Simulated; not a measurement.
# TlCl (Pm-3m): heat capacity C_V against temperature, fitted and tested on a withheld row

The database entry behind the starting cell differs from later determinations by our own check (0.1 to 0.3 % short, probably kX units), so it need not match the best structure at ambient conditions.

System: TlCl (Pm-3m), 1 Tl and 1 Cl in the cell. Cell as run: a = 3.694, b = 3.694, c = 3.694 Å, angles 90.0, 90.0, 90.0°, 2 atoms. From the study “TlCl (Pm-3m): phonons and vibrational spectra”.

Method: DFT LDA, scalar-relativistic, plane waves, PAW; PAW set soft_1. Settings shared by all rows: cutoff 420 eV, 12×12×12 k-mesh, 4×4×4 q-mesh, fixed occupations, PAW set soft 1. Without the field, the optical modes at Γ form one degenerate level at 64 cm⁻¹. With the macroscopic field of the longitudinal modes the top of the zone-centre spectrum lies at 168 cm⁻¹, against 64 cm⁻¹ without it. Spin-orbit coupling is left out, which can matter for the heavy elements here. These are harmonic frequencies at zero temperature: anharmonic shifts, linewidths and thermal expansion are left out.

Harmonic thermodynamic functions per atom, from the density of states. Interpolated from a 4×4×4 q mesh.

The table, with one value held back:

```
temperature (K)  heat capacity C_V (J/mol-atom/K)
              0                              0.00
             50                             16.54
            100                             21.97
            200                             24.11
            300                                 ?
            400                             24.73
            500                             24.80
            600                             24.85
            700                             24.87
            800                             24.89
            900                             24.90
           1000                             24.91
```

**Question.** Fit the rows given and predict the heat capacity C_V at temperature = 300 K.

**Law.** At high temperature the harmonic heat capacity approaches 3R as C_V = 3R (1 − Θ²/20T² + b/T⁴), a parabola in 1/T², with Θ the second-moment Debye temperature. Only rows above 0.85 × 3R are used. In symbols, C_V = c0 + c1 w + c2 w², w = 10⁴/T², with heat capacity C_V in J/mol-atom/K.

**Fit.** Least squares on 9 rows gives c0 = 24.9426, c1 = -3.4511 and c2 = 0.4786.

```
temperature (K)         w  computed     fit  computed − fit
            100         1     21.97  21.970           0.000
            200      0.25     24.11  24.110           0.000
            400    0.0625     24.73  24.729           0.001
            500      0.04     24.80  24.805          -0.005
            600  0.027778     24.85  24.847           0.003
            700  0.020408     24.87  24.872          -0.002
            800  0.015625     24.89  24.889           0.001
            900  0.012346     24.90  24.900           0.000
           1000      0.01     24.91  24.908           0.002
```

The intercept, 24.94, stands against 3R = 24.94 J/(mol K). From the linear term, Θ = √(−20 × 10⁴ c1 / c0) = 166 K.

**Prediction.** At temperature = 300 K, w = 0.11111, so the law predicts 24.565 J/mol-atom/K. The computed value is 24.57 J/mol-atom/K, within one unit of its last digit of the prediction. The row lies between fitted rows, so this is an interpolation. The miss is of the size of the rounding of the printed values.

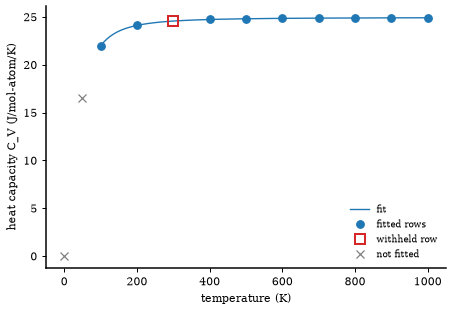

The rows, the fitted law and the withheld row.

The run (DFPT phonons, LDA, TlCl, 2 atoms, k-mesh 12×12×12, cutoff 420 eV, q-mesh 4×4×4) took 3.6 min on 4 threads of Arm Neoverse V2, shared host.

[Logs are printed without paths, hosts, clocks, repeated set-up lines and the standing remarks that a program may print on its own settings, such as how far it seeks lower states.]

[Hosts, paths, dates, database ids (printed as entryN), source tags and the programs' standing remarks are cut or masked in the printed files.]
